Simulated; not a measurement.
# HBr: geometry relaxation

The run: geometry relaxation of HBr. Method and program: RKS PBE0-D4/def2-TZVP.

Figures and captions count atoms from 1; the log counts them from 0 in places.

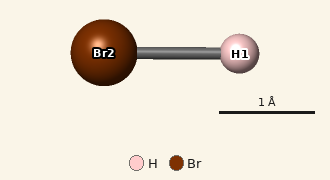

The starting structure (ball-and-stick view, seen on its broad side; atoms are numbered from 1 in the order of the input).

Summary

```csv
quantity,value
outcome,converged
total energy,−70054.5783 eV
mean-field energy,−70054.5728 eV
dispersion energy,−0.0055 eV
SCF solution under orbital rotations,stable
largest force (length of the vector) at the end,under 0.001 eV/Å
dipole moment,0.95 D
hardware,"4 threads of Arm Neoverse V1, 23 GiB of memory available, shared host"
wall time,0.95 s (CPU time 2.9 s)
peak memory,0.5 GiB
```

Input
```yaml
crystal:
  periodic: [false, false, false]
  atoms:
    - {symbol: H, position_ang: [1.494136, 0.968069, -1.255694]}
    - {symbol: Br, position_ang: [2.640094, 1.008933, -0.407768]}
basis:
  gaussian: {orbitals: def2-TZVP}
hamiltonian: {xc: pbe0, dispersion: d4}
relax: {f_tol: 0.005, max_steps: 200}
```

Launched with:
```bash
dft run in.yaml --threads 4 --pin off --events-out ev --progress --plain --max-ram 9574MiB
```

Log
```
Functional definition: PBE0
  name "PBE0"
  cite "Adamo & Barone, J. Chem. Phys. 110, 6158 (1999) doi:10.1063/1.478522"
  cite "Perdew, Burke & Ernzerhof, Phys. Rev. Lett. 77, 3865 (1996) doi:10.1103/PhysRevLett.77.3865"
  parent pbe
  parameter a = 0.25
  parameter kappa = 0.804
  parameter beta = 0.06672455060314922
  exchange = (1 - a)*pbe_x(kappa = kappa, mu = beta*pi^2/3) + a*exact_x
  correlation = pbe_c(beta = beta)
457 factors; their error is unknown
mean field evaluation 1: about -70054.0295 eV, gradient 6.5e0 eV
mean field evaluation 2: about -70054.0948 eV, gradient 3.6e0 eV
mean field evaluation 4: about -70054.1314 eV, gradient 7.0e-2 eV
mean field evaluation 8: about -70054.5724 eV, gradient 6.4e-3 eV
mean field -70054.57237723 eV, -2574.4580501686 hartree, gradient 2.2e-5 eV, S^2 0.000000; 0 other end points of the search recorded, 0 dependent functions left out
the calculation of the forces begins
reference -70054.57239451 eV, -2574.4580508037 hartree; 18, 18 occupied and 36, 36 virtual orbitals, 457 factors
relax step   1: F+E_penalty+E_count = -70054.57789840 eV  Δ(F+E_penalty+E_count) = +0.000e0 eV  max|allowed force component| = 1.153e-1 eV/Å  Δτ_max = 0.0000 Å  (23 SCF iters, accepted)
these checks for a lower state are left out or cut short: starts, cluster_reference, orbital_swaps, neighbouring_geometries, increment
457 factors; their error is unknown
mean field evaluation 16: about -70054.1322 eV, gradient 1.7e-4 eV
mean field -70054.57276931 eV, -2574.4580645774 hartree, gradient 9.2e-6 eV, S^2 0.000000; 0 other end points of the search recorded, 0 dependent functions left out
the calculation of the forces begins
reference -70054.57278659 eV, -2574.4580652123 hartree; 18, 18 occupied and 36, 36 virtual orbitals, 457 factors
relax step   2: F+E_penalty+E_count = -70054.57828896 eV  Δ(F+E_penalty+E_count) = -3.906e-4 eV  max|allowed force component| = 2.049e-2 eV/Å  Δτ_max = 0.0023 Å  (29 SCF iters, accepted)
these checks for a lower state are left out or cut short: starts, cluster_reference, orbital_swaps, neighbouring_geometries, increment
457 factors; their error is unknown
mean field -70054.57278216 eV, -2574.4580650495 hartree, gradient 9.1e-6 eV, S^2 0.000000; 0 other end points of the search recorded, 0 dependent functions left out
the calculation of the forces begins
reference -70054.57279944 eV, -2574.4580656844 hartree; 18, 18 occupied and 36, 36 virtual orbitals, 457 factors
relax step   3: F+E_penalty+E_count = -70054.57830148 eV  Δ(F+E_penalty+E_count) = -1.252e-5 eV  max|allowed force component| = 9.864e-5 eV/Å  Δτ_max = 0.0005 Å  (29 SCF iters, accepted)
457 factors; their error is unknown
mean field evaluation 32: about -70054.1322 eV, gradient 1.2e-4 eV
```

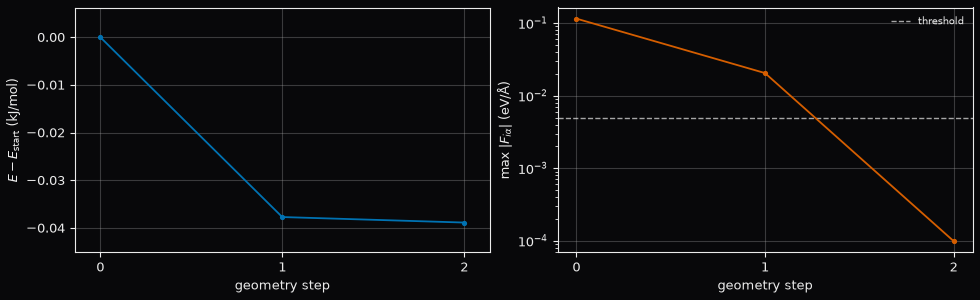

Progress of the relaxation, step by step (the first geometry is step 0 here and step 1 in the log). No atom moves by more than 0.005 Å after the best rigid fit. Distances before and after: H1–Br2 1.426 → 1.421 Å. After 2 geometry steps the energy has fallen by 0.04 kJ/mol. The largest force component goes from 0.12 to under 0.0001 eV/Å. (Atoms are counted from 1 in the order of the input.)

```
mean field -70054.57278216 eV, -2574.4580650495 hartree, gradient 9.1e-6 eV, S^2 0.000000; 1 other end points of the search recorded, 0 dependent functions left out
the calculation of the forces begins
reference -70054.57279944 eV, -2574.4580656844 hartree; 18, 18 occupied and 36, 36 virtual orbitals, 457 factors
Total energy: -70054.57831875 eV, -2574.4582685156 hartree
Atom 0 at     1.496384     0.968149    -1.254031 Å, force    -0.000099    -0.000004    -0.000073 eV/Å
Atom 1 at     2.637846     1.008853    -0.409431 Å, force     0.000099     0.000004     0.000073 eV/Å
Dipole moment:    -0.159373    -0.005683    -0.117924 e Å
```

Trajectory as extended XYZ (Å, eV, eV/Å), 3 frames, from step=1 to step=3
```
2
Properties=species:S:1:pos:R:3:forces:R:3 step=1 energy=-70054.57790
H     1.4941    0.9681   -1.2557    0.1153   0.0041   0.0853
Br    2.6401    1.0089   -0.4078   -0.1153  -0.0041  -0.0853
2
Properties=species:S:1:pos:R:3:forces:R:3 step=2 energy=-70054.57829
H     1.4960    0.9681   -1.2543    0.0205   0.0007   0.0152
Br    2.6382    1.0089   -0.4091   -0.0205  -0.0007  -0.0152
2
Properties=species:S:1:pos:R:3:forces:R:3 step=3 energy=-70054.57830
H     1.4964    0.9681   -1.2540   -0.0001   0.0000  -0.0001
Br    2.6378    1.0089   -0.4094    0.0001   0.0000   0.0001
```

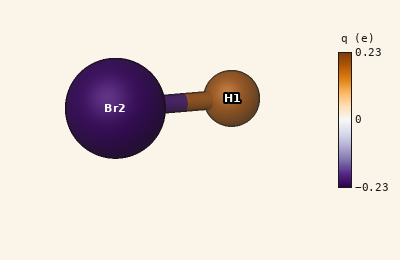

Mulliken charges, as the colour of each atom (ball-and-stick view, seen at a tilt; atoms are numbered from 1 in the order of the input). By element: H +0.22 and Br −0.22 e.
